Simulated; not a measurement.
**How many bands does the GW gap of CdGa2Se4 (I-4) need?**

Aim: see how the G0W0 gap of CdGa2Se4 (I-4) on LDA moves with empty bands and screening cutoff, and what each rung costs.

Method: G0W0 on LDA, plane waves, PAW; PAW set soft_1.

## 1. Starting point

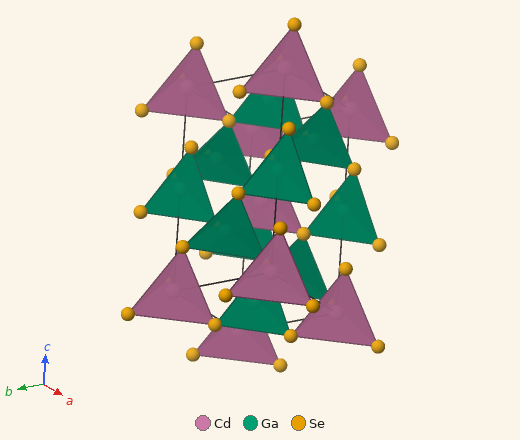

Start, viewed from a free direction; cadmium pink, gallium teal, selenium orange. This picture shows the conventional cell, with its axes. Some periodic images of atoms are drawn too.

As a file:

```cif
data_structure
_symmetry_space_group_name_H-M 'I-4'
_symmetry_Int_Tables_number 82
_cell_length_a 5.7430
_cell_length_b 5.7430
_cell_length_c 10.7300
_cell_angle_alpha 90.000
_cell_angle_beta 90.000
_cell_angle_gamma 90.000
_cell_volume 353.90
loop_
_atom_site_label
_atom_site_type_symbol
_atom_site_symmetry_multiplicity
_atom_site_Wyckoff_symbol
_atom_site_fract_x
_atom_site_fract_y
_atom_site_fract_z
_atom_site_occupancy
Cd1 Cd 2 a 0.00000 0.00000 0.00000 1
Ga1 Ga 2 c 0.00000 0.50000 0.25000 1
Ga2 Ga 2 b 0.50000 0.50000 0.00000 1
Se1 Se 8 g 0.27401 0.25811 0.13871 1
```

Geometry: measured cell, ions relaxed with LDA. The runs that relaxed it are not among those shown.

## 2. 159 empty bands, screening to 54 eV

G0W0 replaces the xc potential by the self-energy, built once from these orbitals. Only a window of levels is corrected, while the sums run over the empty bands that the input names. This step takes PAW set soft_1 files.

input.yaml reads:

```yaml
crystal:
  lattice:
    - [-2.8715, 2.8715, 5.365]
    - [2.8715, -2.8715, 5.365]
    - [2.8715, 2.8715, -5.365]
  atoms:
    - { symbol: Cd, position: [0.0, 0.0, 0.0] }
    - { symbol: Ga, position: [0.75, 0.25, 0.5] }
    - { symbol: Ga, position: [0.5, 0.5, 0.0] }
    - { symbol: Se, position: [0.3968223944, 0.4127217193, 0.5321185268] }
    - { symbol: Se, position: [0.5872782807, 0.1193968075, -0.0158993249] }
    - { symbol: Se, position: [0.8806031925, 0.8647038676, 0.4678814732] }
    - { symbol: Se, position: [0.1352961324, 0.6031776056, 1.0158993249] }
kpoints:
  mp_grid: { grid: [4, 4, 4] }
hamiltonian:
  xc: lda
  pseudopotentials: { kind: paw, paw: { folder: soft_1 }, xc_functional: pbe }
scf:
  occupations: { method: fixed }
gw:
  n_empty_bands: 159
  ecut_chi: 54
  qp_bands: [v2, c2]
  qp_kpoints: band_edges
  screening: { model: contour_deformation }
```

On the command line:

```sh
> dft run input.yaml --threads 24 --pin off --max-ram 82944MiB --backend cuda --events-out ev --progress --plain --runs-dir out --devices 1 --max-vram 78GiB
```

Numbers of over 12 decimals in the logs are rounded to 6 here.

Log:

```text
GPUs: using 1 of 1 available (devices: 1).
Engine: dft, aarch64-unknown-linux-gnu
Pseudopotentials: kind: paw
Pseudopotential: Cd, paw, valence charge 20, recommended cutoff 420 eV (normal), soft_1/Cd.paw
Pseudopotential: Ga, paw, valence charge 13, recommended cutoff 420 eV (normal), soft_1/Ga.paw
Pseudopotential: Se, paw, valence charge 16, recommended cutoff 420 eV (normal), soft_1/Se.paw
Functional definition: SPW92
  exchange = slater_x
  correlation = pw_c
[...]
Crystal: 7 atoms, lattice volume = 176.949 Å³
Basis set: ecut = 420 eV, 3457 PW (Γ)
Bands: 66, of which v1, the nominal top of the filled ones, is band 55 counted from 1 (54 counted from 0)
Symmetry: 4 space group operations
Space group: I-4 (ITA 82), of the structure as read, at distance tolerance 5.6e-5 Å
k-points: 14 of 64 (time reversal used)
Non-local potential: Cd, projectors of the file, l = 0: 3, l = 1: 2, l = 2: 2, l = 3: 1
Non-local potential: Ga, projectors of the file, l = 0: 2, l = 1: 2, l = 2: 3, l = 3: 1
Non-local potential: Se, projectors of the file, l = 0: 2, l = 1: 2, l = 2: 3, l = 3: 1
PAW form: soft (Blöchl's): semilocal exchange-correlation on the pseudo side does not see the compensation charge
PAW frozen core: Cd, regenerated for the run's functional, and the local potential with it (the file was generated under x = pbe(κ = 0.804, μ = 0.219515), c = pbe(β = 0.066725))
PAW frozen core: Ga, regenerated for the run's functional, and the local potential with it (the file was generated under x = pbe(κ = 0.804, μ = 0.219515), c = pbe(β = 0.066725))
PAW frozen core: Se, regenerated for the run's functional, and the local potential with it (the file was generated under x = pbe(κ = 0.804, μ = 0.219515), c = pbe(β = 0.066725))
PAW one-centre angular grid: Cd, 590 points (default); XC on 64 Gauss nodes
PAW one-centre angular grid: Ga, 590 points (default); XC on 64 Gauss nodes
PAW one-centre angular grid: Se, 590 points (default); XC on 64 Gauss nodes
Initial density: superposition of atomic densities (chi_scale 0.1, normalization cell, long waves kept (reshape's long-wave potential 0.03 eV rms))
Initial wavefunctions: pseudopotential atomic-orbital guess
[...]
Functional: x = slater, c = lda
SCF iter   1: F=—  HF=-37070.924277 eV  |F-HF|=—  |Δ(HF+E_count)|=         —  Δρ=5.37e-2  dr2=5.23e0  ethr=3.10e-3  ⟨swp⟩=4.9  Hψ=2721  notcnv=0  defer=121
preconditioner: auto → Resta (q_TF=auto, 2.520 Å⁻¹)  ε∞=3.3  [insulator: Δε(μ)=1.062 eV  Ē_g=14.433 eV  n_scr=60 (ndim 8)  ℏωp=22.0 eV  f_vac=0.048  ε∞_Penn≈3.3]
SCF iter   2: F=—  HF=-37069.281261 eV  |F-HF|=—  |Δ(HF+E_count)|=    1.64e0  Δρ=2.11e-2  dr2=6.06e-1  ethr=3.10e-3  ⟨swp⟩=2.9  Hψ=1925  notcnv=0  defer=121
SCF iter   3: F=—  HF=-37069.013174 eV  |F-HF|=—  |Δ(HF+E_count)|=   2.68e-1  Δρ=8.61e-3  dr2=1.01e-1  ethr=5.51e-4  ⟨swp⟩=2.1  Hψ=1328  notcnv=0  defer=120
SCF iter   4: F=—  HF=-37068.980268 eV  |F-HF|=—  |Δ(HF+E_count)|=   3.29e-2  Δρ=2.12e-3  dr2=7.83e-3  ethr=9.16e-5  ⟨swp⟩=2.6  Hψ=1502  notcnv=0  defer=126
SCF iter   5: F=—  HF=-37068.978670 eV  |F-HF|=—  |Δ(HF+E_count)|=   1.60e-3  Δρ=8.31e-4  dr2=1.55e-3  ethr=7.12e-6  ⟨swp⟩=2.1  Hψ=1366  notcnv=0  defer=126
SCF iter   6: F=—  HF=-37068.978855 eV  |F-HF|=—  |Δ(HF+E_count)|=   1.85e-4  Δρ=2.53e-4  dr2=1.53e-4  ethr=1.41e-6  ⟨swp⟩=2.0  Hψ=1324  notcnv=0  defer=126
SCF iter   7: F=—  HF=-37068.978873 eV  |F-HF|=—  |Δ(HF+E_count)|=   1.86e-5  Δρ=5.57e-5  dr2=7.00e-6  ethr=1.39e-7  ⟨swp⟩=2.4  Hψ=1602  notcnv=0  defer=71
SCF iter   8: F=—  HF=-37068.978879 eV  |F-HF|=—  |Δ(HF+E_count)|=   5.41e-6  Δρ=1.87e-5  dr2=5.76e-7  ethr=6.37e-9  ⟨swp⟩=2.0  Hψ=1586  notcnv=0  defer=62
SCF iter   9: F=-37068.978878 eV  HF=-37068.978878 eV  |F-HF|=2.37e-8  |Δ(HF+E_count)|=   3.99e-7  Δρ=5.68e-6  dr2=5.96e-8  ethr=9.09e-11  ⟨swp⟩=10.9  Hψ=4193  notcnv=0
SCF 1 converged in 9 iterations: F = -37068.978878 eV  dr2 = 5.96e-8
  greatest PAW one-centre occupation: 1.001 electrons in one spin orbital (limit 2), on the Cd atom at site 0 (counted from 0), in its partial waves of l = 0
[...]
NSCF: frozen V_eff on 14 k-points
[...]
SCF converged after 9 iterations
[...]
gw.qp_kpoints: band_edges: 12 of 14 stored k-points solved, in 1 pass; an edge of the gap read off the rows below is read off those points alone
    valence top: of the k-points left out ik 8 came nearest to being solved in a further pass, in band 55 (counted from 1, as in the quasiparticle table): it holds the edge there only if its correction is more favourable than any solved in that band by at least 0.599 eV; those differ by 0.125 eV
    conduction bottom: of the k-points left out ik 8 came nearest to being solved in a further pass, in band 56 (counted from 1, as in the quasiparticle table): it holds the edge there only if its correction is more favourable than any solved in that band by at least 1.222 eV; those differ by 0.231 eV
    ik  band        ε_KS         Σx   Σc(E_QP)       V_xc       Z   E_QP_lin       E_QP  E_QP is
     0    54      6.4454   -18.6499     1.9932   -16.6224  0.7621     6.4110     6.4110  root
     0    55      6.4454   -18.6499     1.9932   -16.6224  0.7621     6.4110     6.4110  root
     0    56      7.7320   -10.3393    -3.1075   -14.4087  0.7879     8.7177     8.6938  root
     0    57      9.3194    -8.9819    -3.5704   -13.4376  0.7801    10.2266    10.2047  root
     1    54      5.7909   -17.2540     2.2392   -14.8693  0.7494     5.6449     5.6454  root
     1    55      6.2771   -18.3631     2.0969   -16.2001  0.7584     6.2109     6.2110  root
     1    56      9.2225   -11.0927    -3.4037   -15.5410  0.7724    10.3046    10.2670  root
     1    57      9.4475    -8.3706    -3.6151   -12.7982  0.7833    10.2774    10.2600  root
     2    54      5.9996   -17.9045     2.1798   -15.6407  0.7550     5.9155     5.9157  root
     2    55      6.0807   -17.9226     2.2192   -15.6168  0.7530     5.9939     5.9941  root
     2    56      8.4506    -9.8605    -3.4003   -14.2242  0.7859     9.4397     9.4139  root
     2    57      8.8015    -9.8527    -3.3627   -14.1780  0.7807     9.7909     9.7642  root
     3    54      6.0241   -18.0811     2.0895   -15.9148  0.7575     5.9472     5.9474  root
     3    55      6.2782   -18.0503     2.0637   -15.9148  0.7582     6.2063     6.2064  root
     3    56      9.0072   -11.2397    -3.2462   -15.4955  0.7759    10.0486    10.0168  root
     3    57      9.7900    -9.4997    -3.6960   -14.1440  0.7737    10.7672    10.7382  root
     4    54      5.7209   -17.8175     2.3070   -15.3859  0.7506     5.5959     5.5962  root
     4    55      6.0480   -17.7221     2.2095   -15.4064  0.7529     5.9415     5.9418  root
     4    56      9.1972   -10.5787    -3.4449   -15.0395  0.7755    10.2466    10.2131  root
     4    57      9.4828   -10.3185    -3.6082   -14.9565  0.7739    10.5494    10.5126  root
     5    54      5.8439   -17.8467     2.2507   -15.4850  0.7522     5.7326     5.7329  root
     5    55      6.0556   -17.8462     2.1993   -15.5469  0.7538     5.9555     5.9558  root
     5    56      9.1870   -10.5476    -3.4443   -15.0095  0.7757    10.2383    10.2045  root
     5    57      9.4379   -10.2499    -3.5624   -14.8158  0.7744    10.4747    10.4414  root
[...]
11    54      5.7643   -17.9543     2.2307   -15.6256  0.7539     5.6662     5.6665  root
    11    55      6.1407   -17.8604     2.2210   -15.5336  0.7534     6.0346     6.0349  root
    11    56      9.4852   -10.3910    -3.6091   -15.0364  0.7717    10.5592    10.5214  root
    11    57      9.9830   -10.1691    -3.8636   -15.1025  0.7678    11.0990    11.0528  root
    13    54      5.5936   -17.4297     2.3999   -14.8700  0.7463     5.4332     5.4338  root
    13    55      5.5936   -17.4297     2.3999   -14.8700  0.7463     5.4332     5.4338  root
    13    56      8.9140    -9.1314    -3.4660   -13.4625  0.7833     9.7987     9.7791  root
    13    57      9.0677    -9.6145    -3.4804   -14.0394  0.7791    10.0383    10.0122  root
```

Run time: 8.5 s. Hardware: 1 × NVIDIA GB200 (shared by 2 runs) with 24 threads of Arm Neoverse V2, shared host; peak memory 1.5 GiB; 29 s of CPU time.

Reading the cycles: dr2 is the Hartree energy of the density residual (eV), the measure of convergence; HF is the Harris–Foulkes estimate of the energy, which meets the free energy F at convergence.

This step gave:

```yaml
bands_summed: 214
rpa_eps_infinity_on_this_mesh_eigenvalues: 8.057, 8.369, 8.369
plane_waves_in_the_screening_matrix: 155
q_points_in_the_mesh: 64
g0w0_gap_on_the_mesh: 2.283 eV
k_of_the_valence_top: 0, 0, 0
k_of_the_conduction_bottom: 0, 0, 0
starting_gap_on_the_mesh: 1.287 eV
z_at_the_valence_top: 0.7621
z_at_the_conduction_bottom: 0.7879
least_direct_g0w0_gap_on_the_computed_points: 2.283 eV
```

The gap on the mesh goes from 1.29 eV to 2.28 eV, a correction of +1.00 eV. Between the two edge states, bare exchange in place of the xc potential would open the gap by 6.10 eV, and correlation takes back 5.10 eV.

## 3. 450 empty bands, screening to 108 eV

Another rung: the empty bands reach about as high as the screening cutoff, so the two stay in balance.

Changes to input.yaml since step 2:

```diff
@@ -21,4 +21,4 @@
 gw:
-  n_empty_bands: 159
-  ecut_chi: 54
+  n_empty_bands: 450
+  ecut_chi: 108
   qp_bands: [v2, c2]
```

Log:

```text
GPUs: using 1 of 1 available (devices: 1).
[...]
Crystal: 7 atoms, lattice volume = 176.949 Å³
Basis set: ecut = 420 eV, 3457 PW (Γ)
Bands: 66, of which v1, the nominal top of the filled ones, is band 55 counted from 1 (54 counted from 0)
[... 1 set-up line as in the run before ...]
[...]
k-points: 14 of 64 (time reversal used)
[...]
SCF iter   1: F=—  HF=-37070.924277 eV  |F-HF|=—  |Δ(HF+E_count)|=         —  Δρ=5.37e-2  dr2=5.23e0  ethr=3.10e-3  ⟨swp⟩=4.9  Hψ=2721  notcnv=0  defer=121
[...]
SCF iter   9: F=-37068.978878 eV  HF=-37068.978878 eV  |F-HF|=2.37e-8  |Δ(HF+E_count)|=   3.99e-7  Δρ=5.68e-6  dr2=5.96e-8  ethr=9.09e-11  ⟨swp⟩=10.9  Hψ=4193  notcnv=0
SCF 1 converged in 9 iterations: F = -37068.978878 eV  dr2 = 5.96e-8
[...]
NSCF: frozen V_eff on 14 k-points
[...]
SCF converged after 9 iterations
[...]
0    54      6.4454   -18.6499     1.6205   -16.6224  0.7576     6.0348     6.0383  root
     0    55      6.4454   -18.6499     1.6205   -16.6224  0.7576     6.0348     6.0383  root
     0    56      7.7320   -10.3393    -3.4168   -14.4087  0.7858     8.3925     8.3845  root
     0    57      9.3194    -8.9819    -3.8564   -13.4376  0.7780     9.9267     9.9186  root
     1    54      5.7909   -17.2540     1.9166   -14.8693  0.7458     5.3170     5.3228  root
     1    55      6.2771   -18.3631     1.7324   -16.2001  0.7541     5.8424     5.8465  root
     1    56      9.2225   -11.0927    -3.7605   -15.5410  0.7694     9.9214     9.9103  root
     1    57      9.4475    -8.3706    -3.8763   -12.7982  0.7818    10.0055     9.9988  root
[...]
13    54      5.5936   -17.4297     2.0726   -14.8700  0.7428     5.0999     5.1065  root
    13    55      5.5936   -17.4297     2.0726   -14.8700  0.7428     5.0999     5.1065  root
    13    56      8.9140    -9.1314    -3.7452   -13.4625  0.7815     9.5071     9.4998  root
    13    57      9.0677    -9.6145    -3.7858   -14.0394  0.7769     9.7159     9.7067  root
```

Elapsed: 26 s, on 1 × NVIDIA GB200 (shared by 2 runs) with 24 threads; peak memory 2.3 GiB.

Numbers from this step:

- bands summed: 505
- RPA ε∞ on this mesh (eigenvalues): 7.954, 8.292, 8.292
- plane waves in the screening matrix: 437
- q-points in the mesh: 64
- G0W0 gap on the mesh: 2.346 eV
- k of the valence top: 0, 0, 0
- k of the conduction bottom: 0, 0, 0
- starting gap on the mesh: 1.287 eV
- Z at the valence top: 0.7576
- Z at the conduction bottom: 0.7858
- least direct G0W0 gap on the computed points: 2.346 eV

Against the run with 4×4×4 mesh, 159 empty bands, screening to 54 eV, PAW set soft_1 files, the gap moves by +0.06 eV.

## 4. 970 empty bands, screening to 180 eV

Changes to input.yaml since step 3:

```diff
@@ -21,4 +21,4 @@
 gw:
-  n_empty_bands: 450
-  ecut_chi: 108
+  n_empty_bands: 970
+  ecut_chi: 180.0
   qp_bands: [v2, c2]
```

Log:

```text
GPUs: using 1 of 1 available (devices: 1).
[...]
Crystal: 7 atoms, lattice volume = 176.949 Å³
Basis set: ecut = 420 eV, 3457 PW (Γ)
Bands: 66, of which v1, the nominal top of the filled ones, is band 55 counted from 1 (54 counted from 0)
[... 1 set-up line as in the run before ...]
[...]
k-points: 14 of 64 (time reversal used)
[...]
1    56      9.2225   -11.0927    -3.9454   -15.5410  0.7690     9.7307     9.7253  root
     1    57      9.4475    -8.3706    -3.9925   -12.7982  0.7816     9.8865     9.8826  root
[...]
13    54      5.5936   -17.4297     1.9208   -14.8700  0.7423     4.9426     4.9547  root
    13    55      5.5936   -17.4297     1.9208   -14.8700  0.7423     4.9426     4.9547  root
    13    56      8.9140    -9.1314    -3.8698   -13.4625  0.7813     9.3794     9.3752  root
    13    57      9.0677    -9.6145    -3.9279   -14.0394  0.7767     9.5698     9.5647  root
[key lines of the parts left out:]
SCF converged after 9 iterations
```

It took 1.9 min on 1 × NVIDIA GB200 (shared by 2 runs) with 24 threads; peak memory 4.6 GiB.

Numbers from this step:

```yaml
bands_summed: 1025
rpa_eps_infinity_on_this_mesh_eigenvalues: 7.954, 8.291, 8.291
plane_waves_in_the_screening_matrix: 975
g0w0_gap_on_the_mesh: 2.353 eV
k_of_the_valence_top: 0, 0, 0
k_of_the_conduction_bottom: 0, 0, 0
starting_gap_on_the_mesh: 1.287 eV
least_direct_g0w0_gap_on_the_computed_points: 2.353 eV
```

Against the run with 4×4×4 mesh, 450 empty bands, screening to 108 eV, PAW set soft_1 files, the gap moves by +0.006 eV.

## 5. Changing the frequency model: 4×4×4 mesh, 450 empty bands, screening to 108 eV, plasmon pole, PAW set soft_1 files

A plasmon pole stands in for the full frequency dependence of the screening; this run shows what that costs in accuracy. Bands and cutoff differ from the step before, so it is read against an earlier run that matches them.

Changes to input.yaml since step 4:

```diff
@@ -21,6 +21,6 @@
 gw:
-  n_empty_bands: 970
-  ecut_chi: 180.0
+  n_empty_bands: 450
+  ecut_chi: 108
   qp_bands: [v2, c2]
   qp_kpoints: band_edges
-  screening: { model: contour_deformation }
+  screening: { model: godby_needs }
```

Log:

```text
GPUs: using 1 of 1 available (devices: 1).
[...]
Crystal: 7 atoms, lattice volume = 176.949 Å³
Basis set: ecut = 420 eV, 3457 PW (Γ)
Bands: 66, of which v1, the nominal top of the filled ones, is band 55 counted from 1 (54 counted from 0)
[... 1 set-up line as in the run before ...]
[...]
k-points: 14 of 64 (time reversal used)
[...]
1    56      9.2225   -11.0927    -3.6967   -15.5410  0.7999     9.9772     9.9741  root
     1    57      9.4475    -8.3706    -3.8648   -12.7982  0.8103    10.0122    10.0103  root
[...]
13    54      5.5936   -17.4297     2.0288   -14.8700  0.7858     5.0608     5.0627  root
    13    55      5.5936   -17.4297     2.0288   -14.8700  0.7858     5.0608     5.0627  root
    13    56      8.9140    -9.1314    -3.7299   -13.4625  0.8089     9.5172     9.5152  root
    13    57      9.0677    -9.6145    -3.7529   -14.0394  0.8056     9.7423     9.7397  root
[key lines of the parts left out:]
SCF converged after 9 iterations
```

The job ended after 17 s (1 × NVIDIA GB200 (shared by 2 runs) with 24 threads; peak memory 3.1 GiB; 2.6 min of CPU time).

Numbers from this step:

| Item | Value |
| --- | --- |
| bands summed | 505 |
| plasmon-pole fit frequency | 29.28 eV |
| RPA ε∞ on this mesh (eigenvalues) | 7.954, 8.292, 8.292 |
| plane waves in the screening matrix | 437 |
| G0W0 gap on the mesh | 2.386 eV |
| k of the valence top | 0, 0, 0 |
| k of the conduction bottom | 0, 0, 0 |
| starting gap on the mesh | 1.287 eV |
| least direct G0W0 gap on the computed points | 2.386 eV |

Against the run with 4×4×4 mesh, 450 empty bands, screening to 108 eV, PAW set soft_1 files, the gap moves by +0.04 eV.

## 6. Side by side

Times are wall times on 1 × NVIDIA GB200 (shared by 2 runs) with 24 threads of Arm Neoverse V2, shared host, good to a factor of about two.

| mesh | files | frequency | bands summed | cutoff (eV) | start (eV) | G0W0 (eV) | time | host memory (GiB) |
| --- | --- | --- | --- | --- | --- | --- | --- | --- |
| 4×4×4 | PAW set soft_1 | contour deformation | 214 | 54 | 1.287 | 2.283 | 8.5 s | 1.5 |
| 4×4×4 | PAW set soft_1 | contour deformation | 505 | 108 | 1.287 | 2.346 | 26 s | 2.3 |
| 4×4×4 | PAW set soft_1 | contour deformation | 1025 | 180 | 1.287 | 2.353 | 1.9 min | 4.6 |
| 4×4×4 | PAW set soft_1 | plasmon pole | 505 | 108 | 1.287 | 2.386 | 17 s | 3.1 |

How the two edges are built up, in eV (the quasiparticle level is the starting level plus Σx plus Σc less Vxc):

| run | edge | start | Σx | Σc | Vxc | Z | QP |
| --- | --- | --- | --- | --- | --- | --- | --- |
| 214 bands | valence top | 6.45 | -18.65 | 1.99 | -16.62 | 0.76 | 6.41 |
| 214 bands | conduction bottom | 7.73 | -10.34 | -3.11 | -14.41 | 0.79 | 8.69 |
| 505 bands | valence top | 6.45 | -18.65 | 1.62 | -16.62 | 0.76 | 6.04 |
| 505 bands | conduction bottom | 7.73 | -10.34 | -3.42 | -14.41 | 0.79 | 8.38 |
| 1025 bands | valence top | 6.45 | -18.65 | 1.44 | -16.62 | 0.76 | 5.86 |
| 1025 bands | conduction bottom | 7.73 | -10.34 | -3.59 | -14.41 | 0.79 | 8.21 |

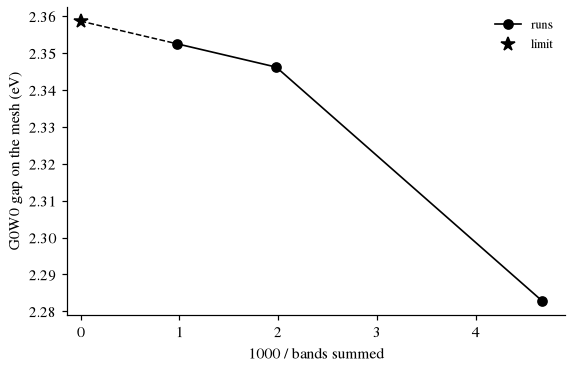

The gap against one over the number of bands; the dashed line carries the two highest rungs to the limit.

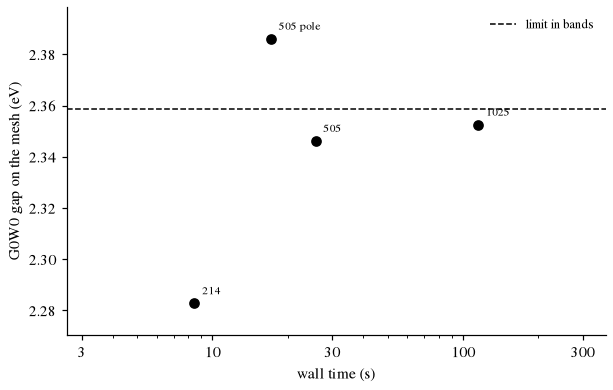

Result against wall time.

## 7. Outcome

| Quantity | Value |
| --- | --- |
| 214 bands, 54 eV | 2.283 eV |
| 505 bands, 108 eV | 2.346 eV |
| 1025 bands, 180 eV | 2.353 eV |
| estimated limit in bands and cutoff | 2.36 eV |
| mesh and start | 4×4×4, LDA |

In words: A line in one over the bands through the two highest rungs gives 2.36 eV, +0.01 eV from the top rung; the pair below gives 2.39 eV, so the series converges faster than that law. The rungs stand 0.08 eV (214 bands), 0.01 eV (505 bands) and 0.01 eV (1025 bands) from it. From 214 to 1025 bands the gap moves by +0.07 eV while the time grows 14-fold. Σc changes by −0.55 eV at the valence top and −0.48 eV at the conduction bottom, so the levels themselves move more than the gap between them. The plasmon-pole model gives +0.04 eV against contour deformation, 4 % of the correction. The cheapest rung within 0.1 eV of this estimate is that with 214 bands (8.5 s). The many-body steps are scalar-relativistic: spin-orbit coupling is not in them.

[Paths, hosts, dates, memory and timing lines, banners, echoed tables and standing remarks are left out of the program output.]

[Logs are printed without paths, hosts, clocks, repeated set-up lines and the standing remarks that a program may print on its own settings, such as how far it seeks lower states.]

[Runs of the session that timed out or met a known fault of the program may be left out.]

[Cells called generated may have been cut or substituted from an entry of the Crystallography Open Database or the Materials Project.]

[Hosts, paths, dates, database ids (printed as entryN), source tags and the programs' standing remarks are cut or masked in the printed files.]
